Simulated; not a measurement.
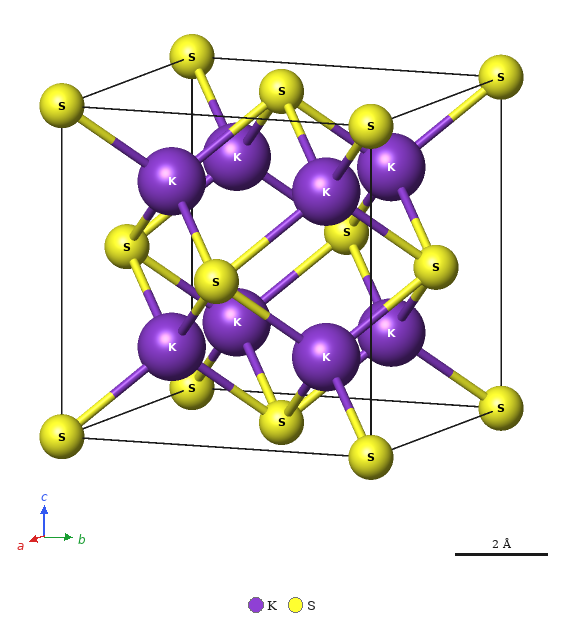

*The input geometry (ball-and-stick view of the cell 4 times as large as that of the calculation, set on its symmetry axes, seen slightly off an axis).*

Near neighbours in the crystal (not all of them lie inside the picture): K has 4 S at 3.18 Å; S has 8 K at 3.18 Å.

**K2S: single-point calculation**

System: K2S (Fm-3m, 3 atoms in the cell).
Method: DFT PBEsol, scalar-relativistic, plane waves, PAW, no spin polarisation.

The structure derives from an entry of the Crystallography Open Database. It belongs to a series of runs on one base structure; here: volume 32.909 Å³/atom.

**The program's output**
```
Engine: dft, aarch64-unknown-linux-gnu
Pseudopotentials: kind: paw
Pseudopotential: K, paw, valence charge 9, recommended cutoff 420 eV (normal), K.paw
Pseudopotential: S, paw, valence charge 6, recommended cutoff 420 eV (normal), S.paw
Functional definition: PBEsol
  exchange = pbesol_x
  correlation = pbesol_c
Crystal: 3 atoms, lattice volume = 98.727 Å³
Basis set: ecut = 420 eV, 1917 PW (Γ), exchange–correlation on 72×72×72 points (8 copies of the dense FFT grid, shifted against one another)
Bands: 16, of which v1, the nominal top of the filled ones, is band 12 counted from 1 (11 counted from 0)
Symmetry: 48 space group operations
Space group: Fm-3m (ITA 225), of the structure as read, at distance tolerance 4.6e-5 Å
k-points: 29 of 512
Non-local potential: K, projectors of the file, l = 0: 3, l = 1: 2, l = 2: 2
Non-local potential: S, projectors of the file, l = 0: 2, l = 1: 2, l = 2: 2
PAW form: soft (Blöchl's): semilocal exchange-correlation on the pseudo side does not see the compensation charge
PAW frozen core: K, regenerated for the run's functional, and the local potential with it (the file was generated under x = pbe(κ = 0.804, μ = 0.2195149727645171), c = pbe(β = 0.06672455060314922))
PAW frozen core: S, regenerated for the run's functional, and the local potential with it (the file was generated under x = pbe(κ = 0.804, μ = 0.2195149727645171), c = pbe(β = 0.06672455060314922))
PAW one-centre angular grid: K, 110 points (default); XC on 64 Gauss nodes
PAW one-centre angular grid: S, 110 points (default); XC on 64 Gauss nodes
Initial density: superposition of atomic densities (neutral atoms: chi_scale 0, normalization atom), corrected by the library's trained network
Initial wavefunctions: pseudopotential atomic-orbital guess
Functional: x = pbesol(κ = 0.804, μ = 0.12345679012345678), c = pbesol(β = 0.046)
SCF iter   1: F=—  HF=-3920.193392 eV  |F-HF|=—  |Δ(HF+E_count)|=         —  Δρ=2.73e-3  dr2=1.04e-2  ethr=1.77e-3  ⟨swp⟩=5.7  Hψ=2509  notcnv=0
preconditioner: auto → none  [insulator: Δε(μ)=2.297 eV  Ē_g=13.901 eV  σ=0.050 eV  W_gap=1.00  n_scr=14 (ndim 8)  ℏωp=16.7 eV  f_vac=0.134  D(μ)=0.00/eV (n_scr^D=0)  ε∞_Penn≈2.4]
SCF iter   2: F=—  HF=-3920.189049 eV  |F-HF|=—  |Δ(HF+E_count)|=   4.34e-3  Δρ=8.92e-4  dr2=5.62e-4  ethr=4.33e-5  ⟨swp⟩=2.1  Hψ=973  notcnv=0
SCF iter   3: F=—  HF=-3920.188927 eV  |F-HF|=—  |Δ(HF+E_count)|=   1.22e-4  Δρ=4.20e-4  dr2=1.19e-4  ethr=2.34e-6  ⟨swp⟩=2.3  Hψ=647  notcnv=0
SCF iter   4: F=—  HF=-3920.188921 eV  |F-HF|=—  |Δ(HF+E_count)|=   5.89e-6  Δρ=1.83e-4  dr2=2.13e-5  ethr=4.96e-7  ⟨swp⟩=2.0  Hψ=533  notcnv=0
SCF iter   5: F=—  HF=-3920.188909 eV  |F-HF|=—  |Δ(HF+E_count)|=   1.19e-5  Δρ=3.77e-5  dr2=8.86e-7  ethr=8.86e-8  ⟨swp⟩=2.4  Hψ=655  notcnv=0
SCF iter   6: F=-3920.188910 eV  HF=-3920.188910 eV  |F-HF|=2.55e-9  |Δ(HF+E_count)|=   2.21e-7  Δρ=4.62e-6  dr2=2.25e-8  ethr=4.17e-10  ⟨swp⟩=5.6  Hψ=2330  notcnv=0
SCF 1 converged in 6 iterations: F = -3920.188910 eV  dr2 = 2.25e-8
  greatest PAW one-centre occupation: 0.987 electrons in one spin orbital (limit 2), on the K atom at site 1 (counted from 0), in its partial waves of l = 0
```

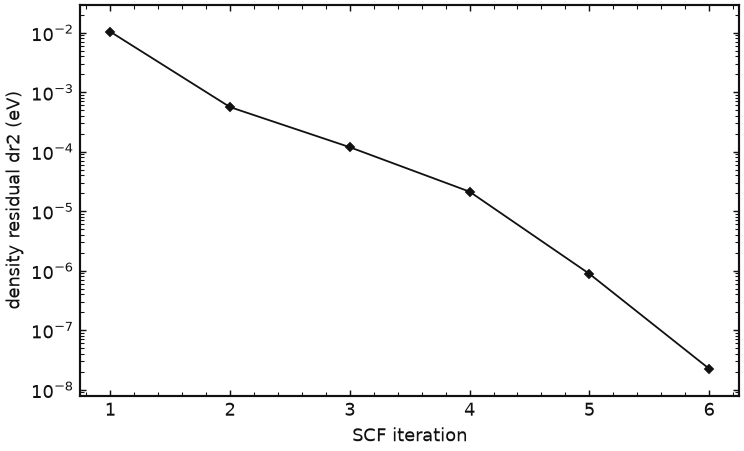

*Convergence of the self-consistent field: density residual dr2 against the SCF iteration.*

The residual falls at every step.

```
SCF converged after 6 iterations
Free energy (F): -3920.188910 eV
Harris-Foulkes:  -3920.188910 eV  (|F-HF|=2.55e-9)
Internal energy: -3920.188910 eV  (E = F + TS)
E sigma→0 (E₀):  -3920.188910 eV
Fermi energy:    3.863005 eV
--- Per-component energies (eV) ---
  E_band       = -222.307626
  E_kinetic    = 615.174157
  E_local      = -1357.536703  (includes V_loc(G=0)·N_el)
  E_nonlocal   = 55.720268
  E_hartree    = 471.998806
  E_xc         = -363.919951
  E_vxc        = -415.846844  (∫ρ·V_xc dr)
  E_paw        = -2107.800395  (= ΣΔE_a)
  E_vpaw       = -63.819561  (= ΣTr[D̂ρ^β])
  E_aug_tail   = -0.000004  (compensation charges beyond the density's cutoff)
  E_ewald      = -1234.102806
  E_core_change = 0.277720  (= ΣΔE_core)
  E_smearing   = -0.000000  (= −TS)
  E_closure    = 0.000000  (closes the sum)
  Σ components = -3920.188910   (vs F -3920.188910, Δ=0.00e0)
--- Forces (eV/Å), atoms counted from 1 ---
  atom   1  K     -0.00000000     0.00000000     0.00000000
  atom   2  K     -0.00000000    -0.00000000     0.00000000
  atom   3  S     -0.00000000     0.00000000    -0.00000000
  max |Σ_I F_I| component: 1.39e-17 eV/Å
--- Stress (GPa, compression-positive) ---
        0.000206       0.000000      -0.000000
        0.000000       0.000206       0.000000
        0.000000       0.000000       0.000206
  P = ⅓ Tr σ = 0.0002 GPa (0.002 kbar)
--- Band table (eV; the first three rows and the last of 29) ---
  k-point 0: bands = ["-26.2920", "-26.1974", "-9.9665", "-9.9665", "-9.9665", "-9.7036", "-9.7036", "-9.7036", "-6.9257", "2.4605", "2.4605", "2.4605", "5.0354", "8.1034", "8.1034", "10.2231"]
  k-point 1: bands = ["-26.2882", "-26.2009", "-9.9630", "-9.9579", "-9.9579", "-9.7338", "-9.7150", "-9.7150", "-6.8885", "2.3450", "2.4817", "2.4817", "5.3736", "8.1287", "8.1287", "9.8424"]
  k-point 2: bands = ["-26.2775", "-26.2107", "-9.9573", "-9.9329", "-9.9329", "-9.8003", "-9.7469", "-9.7469", "-6.8035", "2.1630", "2.5333", "2.5333", "6.1197", "8.2260", "8.2260", "9.1792"]
  k-point 28: bands = ["-26.2430", "-26.2430", "-10.1772", "-10.0675", "-9.8538", "-9.8538", "-9.6461", "-9.6429", "-6.6403", "2.2829", "2.2829", "2.6729", "6.3216", "8.4628", "8.4628", "9.4287"]
```

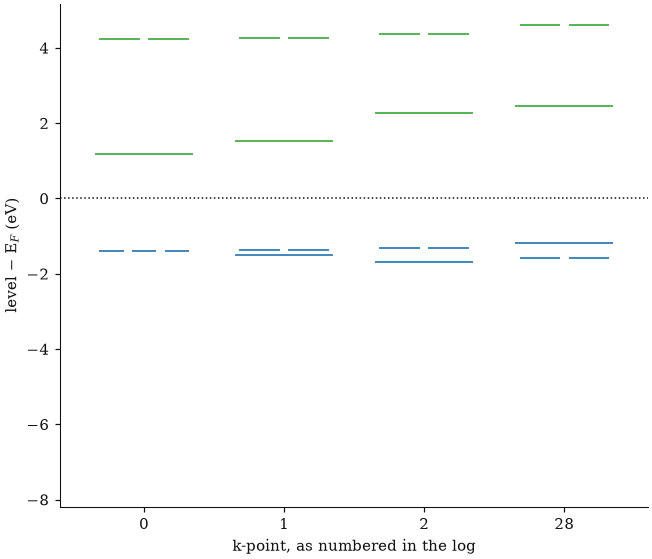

*Kohn–Sham levels near the Fermi level (dotted) at the few k-points that the log prints; levels within 0.02 eV of each other stand side by side.*

Among these points the highest filled and lowest empty levels are 2.36 eV apart; the gap on the full mesh, 2.35 eV, has an edge at a point that isn't printed.

This output came from the following input.

**The input**
```yaml
crystal:
  lattice:
    - [0.0, 3.6683296023, 3.6683296023]
    - [3.6683296023, 0.0, 3.6683296023]
    - [3.6683296023, 3.6683296023, 0.0]
  atoms:
    - { symbol: K, position: [0.25, 0.25, 0.25] }
    - { symbol: K, position: [0.75, 0.75, 0.75] }
    - { symbol: S, position: [0.0, 0.0, 0.0] }
basis:
  ecutwfc: 420
  ecutrho_ratio: 4
kpoints:
  mp_grid: { grid: [8, 8, 8] }
hamiltonian:
  xc: pbesol
scf:
  occupations: { method: gaussian, width: 0.05 }
output:
  forces: true
  stress: true
  eigenvalues: true
```

Launch command:
```bash
dft run input.yaml --threads 8 --pin off --max-ram 15360MiB --backend cpu --events-out ev --progress --plain --runs-dir out
```

**Results in brief**

| quantity | value |
| --- | --- |
| outcome | converged |
| space group (tolerance 0.01 Å) | Fm-3m (225) |
| electrons treated | 24 |
| free energy | −3920.1889 eV |
| Fermi energy | 3.863 eV |
| gap on the k-point mesh | 2.35 eV |
| pressure | 0.00 GPa |
| largest force (length of the vector) | under 0.001 eV/Å |
| hardware | 8 threads of Arm Neoverse V1, 24 GiB of memory available, shared host |
| wall time | 0.53 s (CPU time 2.8 s) |
| peak memory | 0.41 GiB |
